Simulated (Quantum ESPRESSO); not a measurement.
# The crystal structure of OsO₂

OsO₂, tetragonal, space group P4₂/mnm (No. 136); a = 4.411 Å and c = 3.159 Å. The picture shows the structure after relaxing cell and atoms with LDA in Quantum ESPRESSO.

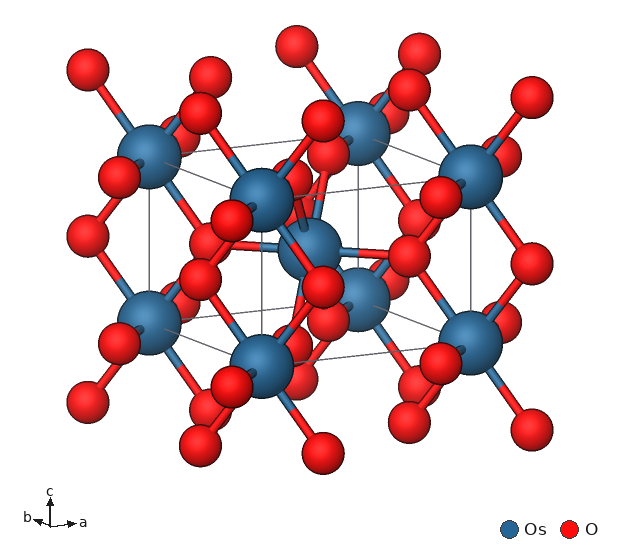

The frame is the conventional cell. Atoms beyond the cell are drawn where they complete the neighbours of those inside.

Each Os has six O neighbours, 1.93–1.98 Å away, at the corners of a distorted octahedron. The OsO₆ octahedra share edges and corners with one another. Each O is bound to three Os. Taken together, the bonds run through the whole crystal in three dimensions.

With 2 formula units in a cell of 61.5 Å³ the density is 12.01 g/cm³.

Run time: 4.2 min on 4 MPI ranks of Arm Neoverse V1, shared host (Quantum ESPRESSO's pw.x, cell relaxation, LDA, OsO2, 6 atoms, k-mesh 6×6×8, cutoff 1142.9 eV).

[This study's Quantum ESPRESSO runs used version 7.5.]
